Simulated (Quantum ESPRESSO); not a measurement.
# ZnSe (Stilleite): phonons by level of theory

Aim: how far do the phonons of ZnSe (Stilleite) hang on the functional and the potentials?

Main program and level: Quantum ESPRESSO 7.5; DFT LDA, scalar-relativistic, plane waves, JTH PAW pseudopotentials.

The experiments to compare with:

“Phonon-based partition of (ZnSe-like) semiconductor mixed crystals on approach to their pressure-induced structural transition” (2020, arxiv:2008.07187) quotes from earlier work for ZnSe, zincblende (pure ZnSe, earlier work): Raman mode (TO) about 207 cm⁻¹ [Literature Raman frequency quoted as a normalising parameter in the cross-section model].

Most raw output is cut from this account.

### Step 1. The structure

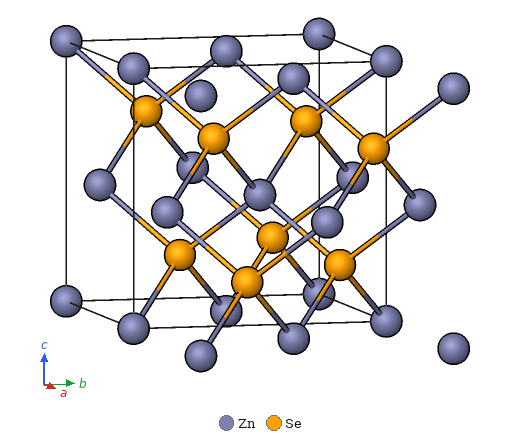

Start, viewed slightly off an axis; zinc blue, selenium orange. 2×1×1 cells are drawn. This picture shows the conventional cell, with its axes. Bonds to atoms that aren't drawn are left out. Some periodic images of atoms are drawn too.

As a file:

```
CELL_PARAMETERS angstrom
-2.83380 0.00000 2.83380
0.00000 2.83380 2.83380
-2.83380 2.83380 0.00000
ATOMIC_POSITIONS crystal
Zn 0.00000 0.00000 0.00000
Se 0.25000 0.25000 0.25000
```

### Step 2. A probe with smearing

A cheap run with smearing and empty bands tells whether the crystal has a gap, which decides between fixed occupations and smearing later on.

The input, probe.in:

```
 &control
    calculation='scf',
    prefix='x',
    outdir='./tmp',
    pseudo_dir='./pseudo',
    tprnfor=.true.,
    tstress=.true.,
    verbosity='high',
 /
 &system
    ibrav=2,
    celldm(1)=10.71021178,
    nat=2,
    ntyp=2,
    ecutwfc=50.0,
    ecutrho=250.0,
    occupations='smearing',
    smearing='gaussian',
    degauss=0.01,
 /
 &electrons
    conv_thr=1.0d-07,
    mixing_beta=0.7,
    electron_maxstep=100,
 /
ATOMIC_SPECIES
 Zn     65.3800  Zn.upf
 Se     78.9710  Se.upf
ATOMIC_POSITIONS crystal
 Zn     0.000000000   0.000000000   0.000000000
 Se     0.250000000   0.250000000   0.250000000
K_POINTS automatic
 6 6 6 0 0 0
```

Command:

```bash
OMP_NUM_THREADS=1 mpirun -n 4 pw.x -nk 4 -in probe.in > probe.out
```

It took 3.8 s on 4 MPI ranks of Intel Xeon at 2.60GHz (Ice Lake), shared host; 15 s of CPU time.

Numbers from this step:

```
volume per atom   : 22.76 Å³
pressure          : -2.433 GPa
gap on the k-mesh : 1.032 eV
```

A gap of 1.0 eV opens on this mesh, so the crystal is taken as an insulator; the start stands at -2.4 GPa.

### Step 3. Relaxation

The relaxation runs at a cutoff a fifth above that of the response, since stress converges more slowly with the basis than frequencies do. Forces and stress are brought to rest with tight thresholds.

The input, relax.in:

```
 &control
    calculation='vc-relax',
    prefix='x',
    outdir='./tmp',
    pseudo_dir='./pseudo',
    tprnfor=.true.,
    tstress=.true.,
    forc_conv_thr=2.0d-05,
    etot_conv_thr=1.0d-07,
    nstep=40,
 /
 &system
    ibrav=2,
    celldm(1)=10.71021178,
    nat=2,
    ntyp=2,
    ecutwfc=60,
    ecutrho=300.0,
    occupations='fixed',
    nbnd=11,
 /
 &electrons
    conv_thr=1.0d-11,
    mixing_beta=0.7,
    electron_maxstep=100,
 /
 &ions
 /
 &cell
    press_conv_thr=0.2,
 /
ATOMIC_SPECIES
 Zn     65.3800  Zn.upf
 Se     78.9710  Se.upf
ATOMIC_POSITIONS crystal
 Zn     0.000000000   0.000000000   0.000000000
 Se     0.250000000   0.250000000   0.250000000
K_POINTS automatic
 8 8 8 0 0 0
```

Command:

```bash
OMP_NUM_THREADS=1 mpirun -n 4 pw.x -nk 4 -in relax.in > relax.out
```

Elapsed: 64 s, on 4 MPI ranks.

Relaxation path:

```csv
step,energy less that of the first step (eV),largest force (eV/Å),pressure (GPa),volume (Å³)
1,0.0000,0.0000,-3.46,45.51
2,-0.0147,0.0000,-2.44,44.72
3,-0.0264,0.0000,-0.70,43.54
4,-0.0273,0.0000,0.04,43.08
5,-0.0273,0.0000,0.00,43.11
6,-0.0273,0.0000,0.00,43.11
7,-0.0266,0.0000,-0.01,43.11
```

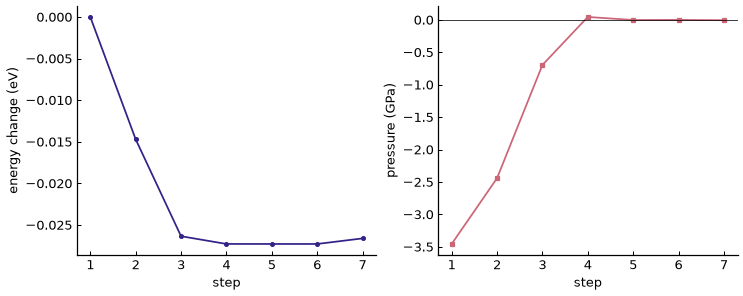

Energy and pressure along the relaxation.

```csv
"conventional cell, symmetrised",before,after,change
a (Å),5.668,5.566,-1.8 %
b (Å),5.668,5.566,-1.8 %
c (Å),5.668,5.566,-1.8 %
volume (Å³/atom),22.76,21.56,-5.3 %
```

The relaxed structure:

```xyz
2
Lattice="-2.7831 0.0000 2.7831 0.0000 2.7831 2.7831 -2.7831 2.7831 0.0000" Properties=species:S:1:pos:R:3 pbc="T T T"
Zn    0.0000    0.0000    0.0000
Se   -1.3915    1.3915    1.3915
```

The last row of the table of steps is pw.x's closing run on a basis chosen anew for the final cell, so its energy can jump.

This step gave:

```
volume per atom   : 21.56 Å³
pressure          : -0.005 GPa
gap on the k-mesh : 1.256 eV
```

The volume changes by -5.3 % from the cell with which this run began.

### Step 4. Self-consistent run for the response

The response is built on this ground state, so it is converged far tighter than an energy would need. With a gap, occupations are fixed, which also allows the response to an electric field.

The input, scf.in:

```
 &control
    calculation='scf',
    prefix='x',
    outdir='./tmp',
    pseudo_dir='./pseudo',
    tprnfor=.true.,
    tstress=.true.,
 /
 &system
    ibrav=2,
    celldm(1)=10.51842125,
    nat=2,
    ntyp=2,
    ecutwfc=50.0,
    ecutrho=250.0,
    occupations='fixed',
    nbnd=11,
 /
 &electrons
    conv_thr=1.0d-12,
    mixing_beta=0.7,
    electron_maxstep=100,
 /
ATOMIC_SPECIES
 Zn     65.3800  Zn.upf
 Se     78.9710  Se.upf
ATOMIC_POSITIONS crystal
 Zn     0.000000000   0.000000000   0.000000000
 Se     0.250000000   0.250000000   0.250000000
K_POINTS automatic
 8 8 8 0 0 0
```

Command:

```bash
OMP_NUM_THREADS=1 mpirun -n 4 pw.x -nk 4 -in scf.in > scf.out
```

Elapsed: 6 s, on 4 MPI ranks.

This step gave:

```
pressure : 0.036 GPa
```

The cell stands at 0.036 GPa, close enough for phonons.

### Step 5. Linear response at Γ

At q = 0 one unit cell holds all displacements; symmetry groups them into irreducible representations that are solved one by one. The response to a field gives ε∞ and the Born charges, which polar modes need.

The input, ph.in:

```
phonons
 &inputph
    prefix='x',
    outdir='./tmp',
    fildyn='g.dyn',
    tr2_ph=1.0d-18,
    epsil=.true.,
 /
0.000000000000 0.000000000000 0.000000000000
```

Command:

```bash
OMP_NUM_THREADS=1 mpirun -n 4 ph.x -nk 4 -in ph.in > ph.out
```

It took 64 s on 4 MPI ranks; 4.2 min of CPU time.

Numbers from this step:

| Property | Result |
| --- | --- |
| miss of the charge sum rule | 0.04812 e |
| largest acoustic frequency at the zone centre before the sum rule | 4.21 cm⁻¹ |
| highest optical zone-centre mode (no LO-TO term) | 219.2 cm⁻¹ |
| lowest optical zone-centre mode | 219.2 cm⁻¹ |
| mean high-frequency dielectric constant | 8.144 |
| largest Born charge in size (third of the trace) | 2.035 e |

Born charge (rows field, columns displacement), before the sum rule (e), principal values of the symmetric part by kind of site:

```csv
atom,atoms with these values,low,middle,high,mean
Zn1,1,1.99,1.99,1.99,1.99
Se2,1,-2.04,-2.04,-2.04,-2.04
```

In full for Zn1:

```
1.99 0.00 0.00
0.00 1.99 0.00
0.00 0.00 1.99
```

High-frequency dielectric tensor:

```
8.14 0.00 0.00
0.00 8.14 0.00
0.00 0.00 8.14
```

The acoustic modes at Γ come out as far as 4.2 cm⁻¹ from zero, where they should vanish, a small numerical error; the Born charges miss their sum rule by 0.048 e, which is fair.

### Step 6. Zone-centre analysis

A rigid shift of the crystal must cost nothing, but grids and finite bases break this; the acoustic sum rule is imposed before the matrix is diagonalised again. With Born charges the intensities follow, and the static dielectric tensor.

The input, dynmat.in:

```
 &input
    fildyn='g.dyn',
    asr='simple',
    fileig='dynmat.eig',
    lperm=.true.,
 /
```

Command:

```bash
dynmat.x -in dynmat.in > dynmat.out
```

It took 0.61 s on 1 thread.

Read from the output:

```
mean static dielectric constant : 10.83
```

Unit eigenvectors of the mass-weighted matrix after the sum rule; no LO-TO term. The modes at Γ (shares of kinetic energy by element, %):

```csv
mode,frequency (cm⁻¹),symmetry,Zn %,Se %
1,0.0,acoustic,45,55
2,0.0,acoustic,45,55
3,0.0,acoustic,45,55
4,219.2,T2,55,45
5,219.2,T2,55,45
6,219.2,T2,55,45
```

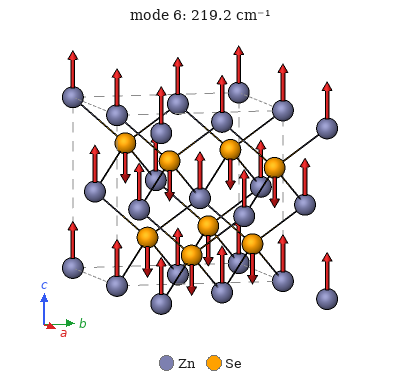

Displacement patterns of mode 6 at Γ; arrows are exaggerated. Bonds to atoms that aren't drawn are left out. 2×1×1 conventional cells are drawn. Some periodic images of atoms are drawn too.

Degenerate modes summed, no LO-TO term. Infrared lines, with heights relative to the strongest:

```csv
position (cm⁻¹),lines merged,label,"IR intensity, relative"
219,3,T2,100
```

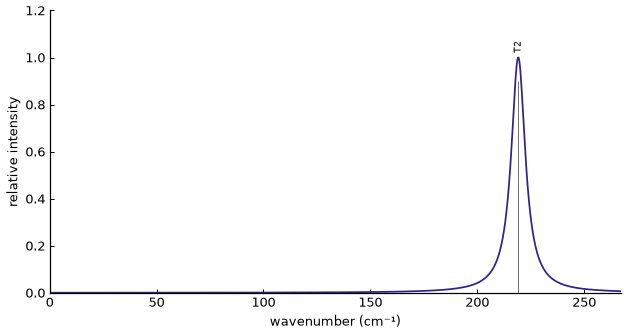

The infrared spectrum, broadened with Lorentzians of width 8 cm⁻¹; bars mark the lines.

Static dielectric tensor (ions relaxed, fixed cell):

```
10.83  0.00  0.00
 0.00 10.83  0.00
 0.00  0.00 10.83
```

The rule moves no optical mode by more than 0.1 cm⁻¹.

### Step 7. The LO-TO splitting (1 0 0)

A longitudinal polar mode sets up a macroscopic field that stiffens it; the term hangs on the direction from which q goes to zero.

The input, dynmat.in:

```
 &input
    fildyn='g.dyn',
    asr='simple',
    fileig='dynmat.eig',
    q(1)=1.0,
    q(2)=0.0,
    q(3)=0.0,
 /
```

Command:

```bash
dynmat.x -in dynmat.in > dynmat.out
```

It took 0.59 s on 1 thread.

This step gave:

* highest mode moved by the LO-TO term: 252.8 cm⁻¹

Zone-centre frequencies as printed; negative means imaginary. Modes:

```csv
mode,frequency (cm⁻¹)
1,0
2,0
3,0
4,219.2
5,219.2
6,252.8
```

The field moves one mode, from 219 to 253 cm⁻¹; the others stay.

### Step 8. Relaxing the cell and atoms, PBE, JTH PAW

Each level has its own equilibrium cell, and frequencies belong to that cell.

The potential files change with the level, under the same file names as before.

This step: DFT PBE, scalar-relativistic, plane waves, JTH PAW pseudopotentials (Quantum ESPRESSO 7.5).

Changes to relax.in since step 3:

```diff
@@ -13,3 +13,3 @@
     ibrav=2,
-    celldm(1)=10.71021178,
+    celldm(1)=10.51842125,
     nat=2,
```

Command:

```bash
OMP_NUM_THREADS=1 mpirun -n 4 pw.x -nk 4 -in relax.in > relax.out
```

Run time: 82 s. Hardware: 4 MPI ranks.

The steps of the relaxation:

```csv
step,energy less that of the first step (eV),largest force (eV/Å),pressure (GPa),volume (Å³)
1,0.0000,0.0000,6.26,43.11
2,-0.0432,0.0000,3.76,44.50
3,-0.0680,0.0000,1.40,46.07
4,-0.0727,0.0000,0.14,47.05
5,-0.0727,0.0000,0.01,47.16
6,-0.0727,0.0000,0.00,47.17
7,-0.0733,0.0000,0.00,47.17
```

```csv
"conventional cell, symmetrised",before,after,change
a (Å),5.566,5.735,+3.0 %
b (Å),5.566,5.735,+3.0 %
c (Å),5.566,5.735,+3.0 %
volume (Å³/atom),21.56,23.58,+9.4 %
```

The relaxed structure:

```
Zn Se
1.0
    -2.86771    0.00000    2.86771
     0.00000    2.86771    2.86771
    -2.86771    2.86771    0.00000
Zn Se
1 1
Direct
  0.00000 0.00000 0.00000
  0.25000 0.25000 0.25000
```

This step gave:

```
volume per atom   : 23.58 Å³
pressure          : 0 GPa
gap on the k-mesh : 1.147 eV
```

The volume changes by +9.4 % from the cell with which this run began.

### Step 9. Ground state, PBE, JTH PAW

Changes to scf.in since step 4:

```diff
@@ -10,3 +10,3 @@
     ibrav=2,
-    celldm(1)=10.51842125,
+    celldm(1)=10.83837934,
     nat=2,
```

Command:

```bash
OMP_NUM_THREADS=1 mpirun -n 4 pw.x -nk 4 -in scf.in > scf.out
```

Elapsed: 7.4 s, on 4 MPI ranks.

Numbers from this step:

```yaml
pressure: 0.01 GPa
gap_on_the_k_mesh: 1.148 eV
```

### Step 10. Zone-centre response, PBE, JTH PAW

It starts from a fresh copy of the ground state of step 9.

ph.in is that of step 5.

Command:

```bash
OMP_NUM_THREADS=1 mpirun -n 4 ph.x -nk 4 -in ph.in > ph.out
```

The job ended after 96 s (4 MPI ranks; 6.4 min of CPU time).

Numbers from this step:

```
miss of the charge sum rule                                       : 0.04072 e
largest acoustic frequency at the zone centre before the sum rule : -18.37 cm⁻¹
highest optical zone-centre mode (no LO-TO term)                  : 193.8 cm⁻¹
lowest optical zone-centre mode                                   : 193.8 cm⁻¹
mean high-frequency dielectric constant                           : 8.026
largest Born charge in size (third of the trace)                  : 2.163 e
```

Born charge (rows field, columns displacement), before the sum rule (e), principal values of the symmetric part by kind of site:

```csv
atom,atoms with these values,low,middle,high,mean
Zn1,1,2.12,2.12,2.12,2.12
Se2,1,-2.16,-2.16,-2.16,-2.16
```

In full for Zn1:

```
2.12 0.00 0.00
0.00 2.12 0.00
0.00 0.00 2.12
```

The acoustic modes at Γ come out as far as 18.4 cm⁻¹ from zero, where they should vanish, a sizeable error of basis and grid; the Born charges miss their sum rule by 0.041 e, which is fair.

### Step 11. Zone-centre analysis, PBE, JTH PAW

The input, dynmat.in:

```
 &input
    fildyn='g.dyn',
    asr='simple',
    fileig='dynmat.eig',
    lperm=.true.,
 /
```

Command:

```bash
dynmat.x -in dynmat.in > dynmat.out
```

Wall time 0.58 s (1 thread).

Numbers from this step:

- highest optical zone-centre mode (no LO-TO term): 194.8 cm⁻¹
- lowest optical zone-centre mode: 194.8 cm⁻¹
- mean static dielectric constant: 11.56

Unit eigenvectors of the mass-weighted matrix after the sum rule; no LO-TO term. The modes at Γ (shares of kinetic energy by element, %):

```csv
mode,frequency (cm⁻¹),symmetry,Zn %,Se %
1,0.0,acoustic,45,55
2,0.0,acoustic,45,55
3,0.0,acoustic,45,55
4,194.8,T2,55,45
5,194.8,T2,55,45
6,194.8,T2,55,45
```

With PBE and JTH PAW the highest optical mode lies at 195 cm⁻¹, -11.1 % from the first level, in a cell 9.4 % larger.

### Step 12. Check by a frozen phonon, PBE, JTH PAW

The atoms are moved along one mode, by 0.015 Å at most in any Cartesian component, and the restoring forces give its frequency without the response code: a check of the response kernel of this functional.

The input, frozen.in:

```
 &control
    calculation='scf',
    prefix='x',
    outdir='./tmp',
    pseudo_dir='./pseudo',
    tprnfor=.true.,
 /
 &system
    ibrav=2,
    celldm(1)=10.83837934,
    nat=2,
    ntyp=2,
    ecutwfc=50.0,
    ecutrho=250.0,
    occupations='fixed',
    nbnd=11,
 /
 &electrons
    conv_thr=1.0d-11,
    mixing_beta=0.7,
    electron_maxstep=100,
 /
ATOMIC_SPECIES
 Zn     65.3800  Zn.upf
 Se     78.9710  Se.upf
ATOMIC_POSITIONS crystal
 Zn    -0.002615326   0.002615326  -0.002615326
 Se     0.252165372   0.247834628   0.252165372
K_POINTS automatic
 8 8 8 0 0 0
```

Command:

```bash
OMP_NUM_THREADS=1 mpirun -n 4 pw.x -nk 4 -in frozen.in > frozen.out
```

Wall time 13 s (4 MPI ranks).

Numbers from this step:

```
gap on the k-mesh              : 1.119 eV
frequency from the forces      : 193.9 cm⁻¹
frequency from linear response : 194.8 cm⁻¹
```

The forces give 193.9 cm⁻¹ against 194.8 cm⁻¹ from linear response after the sum rule and 193.8 cm⁻¹ before it.

### Step 13. Relaxation, vdW-DF-cx, GBRV ultrasoft

The potential files change with the level, under the same file names as before; they were made for another functional, which input_dft overrides.

This step: DFT vdW-DF-cx, scalar-relativistic, plane waves, GBRV ultrasoft pseudopotentials (Quantum ESPRESSO 7.5).

Changes to relax.in since step 8:

```diff
@@ -16,6 +16,7 @@
     ntyp=2,
-    ecutwfc=60,
-    ecutrho=300.0,
+    ecutwfc=54,
+    ecutrho=324.0,
+    input_dft='vdw-df-cx',
     occupations='fixed',
-    nbnd=11,
+    nbnd=15,
  /
```

Command:

```bash
OMP_NUM_THREADS=1 mpirun -n 4 pw.x -nk 4 -in relax.in > relax.out
```

Elapsed: 64 s, on 4 MPI ranks; 4.3 min of CPU time.

Step by step:

```csv
step,energy less that of the first step (eV),largest force (eV/Å),pressure (GPa),volume (Å³)
1,0.0000,0.0000,3.02,43.11
2,-0.0101,0.0000,1.85,43.78
3,-0.0159,0.0000,0.65,44.52
4,-0.0168,0.0000,0.03,44.93
5,-0.0168,0.0000,0.00,44.95
6,-0.0168,0.0000,0.00,44.95
7,-0.0186,0.0000,0.07,44.95
```

```csv
"conventional cell, symmetrised",before,after,change
a (Å),5.566,5.644,+1.4 %
b (Å),5.566,5.644,+1.4 %
c (Å),5.566,5.644,+1.4 %
volume (Å³/atom),21.56,22.48,+4.3 %
```

Final coordinates:

```xyz
2
Lattice="-2.8221 0.0000 2.8221 0.0000 2.8221 2.8221 -2.8221 2.8221 0.0000" Properties=species:S:1:pos:R:3 pbc="T T T"
Zn    0.0000    0.0000    0.0000
Se   -1.4111    1.4111    1.4111
```

This step gave:

- volume per atom: 22.48 Å³
- pressure: 0.065 GPa
- gap on the k-mesh: 1.198 eV

The volume changes by +4.3 % from the cell with which this run began.

### Step 14. Self-consistent run for the response, vdW-DF-cx, GBRV ultrasoft

Changes to scf.in since step 9:

```diff
@@ -10,9 +10,10 @@
     ibrav=2,
-    celldm(1)=10.83837934,
+    celldm(1)=10.66613176,
     nat=2,
     ntyp=2,
-    ecutwfc=50.0,
-    ecutrho=250.0,
+    ecutwfc=45.0,
+    ecutrho=270.0,
+    input_dft='vdw-df-cx',
     occupations='fixed',
-    nbnd=11,
+    nbnd=15,
  /
```

Command:

```bash
OMP_NUM_THREADS=1 mpirun -n 4 pw.x -nk 4 -in scf.in > scf.out
```

Elapsed: 27 s, on 4 MPI ranks; 1.8 min of CPU time.

This step gave:

```yaml
pressure: -0.137 GPa
gap_on_the_k_mesh: 1.197 eV
```

### Step 15. Zone-centre response, vdW-DF-cx, GBRV ultrasoft

It starts from a fresh copy of the ground state of step 14.

ph.in is that of step 10.

Command:

```bash
OMP_NUM_THREADS=1 mpirun -n 4 ph.x -nk 4 -in ph.in > ph.out
```

Wall time 3 min (4 MPI ranks); 12 min of CPU time.

Read from the output:

* miss of the charge sum rule: 0.05132 e
* largest acoustic frequency at the zone centre before the sum rule: 32.18 cm⁻¹
* highest optical zone-centre mode (no LO-TO term): 210.3 cm⁻¹
* lowest optical zone-centre mode: 210.3 cm⁻¹
* mean high-frequency dielectric constant: 8.348
* largest Born charge in size (third of the trace): 2.115 e

Born charge (rows field, columns displacement), before the sum rule (e), principal values of the symmetric part by kind of site:

```csv
atom,atoms with these values,low,middle,high,mean
Zn1,1,2.06,2.06,2.06,2.06
Se2,1,-2.12,-2.12,-2.12,-2.12
```

In full for Se2:

```
-2.12  0.00  0.00
 0.00 -2.12  0.00
 0.00  0.00 -2.12
```

The acoustic modes at Γ come out as far as 32.2 cm⁻¹ from zero, where they should vanish, a sizeable error of basis and grid or of the response kernel of this functional; the Born charges miss their sum rule by 0.051 e, too much: mesh or cutoff is short for the field response.

### Step 16. Modes with the sum rule, vdW-DF-cx, GBRV ultrasoft

dynmat.in is that of step 11.

Command:

```bash
dynmat.x -in dynmat.in > dynmat.out
```

Wall time 0.59 s (1 thread).

Read from the output:

* highest optical zone-centre mode (no LO-TO term): 207.8 cm⁻¹
* lowest optical zone-centre mode: 207.8 cm⁻¹
* mean static dielectric constant: 11.44

Unit eigenvectors of the mass-weighted matrix after the sum rule; no LO-TO term. The modes at Γ (shares of kinetic energy by element, %):

```csv
mode,frequency (cm⁻¹),symmetry,Zn %,Se %
1,0.0,acoustic,45,55
2,0.0,acoustic,45,55
3,0.0,acoustic,45,55
4,207.8,T2,55,45
5,207.8,T2,55,45
6,207.8,T2,55,45
```

With vdW-DF-cx and GBRV ultrasoft the highest optical mode lies at 208 cm⁻¹, -5.2 % from the first level, in a cell 4.3 % larger.

### Step 17. A frozen mode, vdW-DF-cx, GBRV ultrasoft

The input, frozen.in:

```
 &control
    calculation='scf',
    prefix='x',
    outdir='./tmp',
    pseudo_dir='./pseudo',
    tprnfor=.true.,
 /
 &system
    ibrav=2,
    celldm(1)=10.66613176,
    nat=2,
    ntyp=2,
    ecutwfc=45.0,
    ecutrho=270.0,
    input_dft='vdw-df-cx',
    occupations='fixed',
    nbnd=15,
 /
 &electrons
    conv_thr=1.0d-11,
    mixing_beta=0.7,
    electron_maxstep=100,
 /
ATOMIC_SPECIES
 Zn     65.3800  Zn.upf
 Se     78.9710  Se.upf
ATOMIC_POSITIONS crystal
 Zn    -0.002657561   0.002657561  -0.002657561
 Se     0.252200341   0.247799659   0.252200341
K_POINTS automatic
 8 8 8 0 0 0
```

Command:

```bash
OMP_NUM_THREADS=1 mpirun -n 4 pw.x -nk 4 -in frozen.in > frozen.out
```

Wall time 31 s (4 MPI ranks); 2.1 min of CPU time.

This step gave:

| Item | Value |
| --- | --- |
| gap on the k-mesh | 1.168 eV |
| frequency from the forces | 207.5 cm⁻¹ |
| frequency from linear response | 207.8 cm⁻¹ |

The forces give 207.5 cm⁻¹ against 207.8 cm⁻¹ from linear response after the sum rule and 210.3 cm⁻¹ before it.

[end of part 1 of 2]

[Host names and launcher messages were left out of these logs when they were recorded.]

[Logs are printed without paths, hosts, clocks, repeated set-up lines and the standing remarks that a program may print on its own settings, such as how far it seeks lower states.]

[Hosts, paths, dates, database ids (printed as entryN), source tags and the programs' standing remarks are cut or masked in the printed files.]
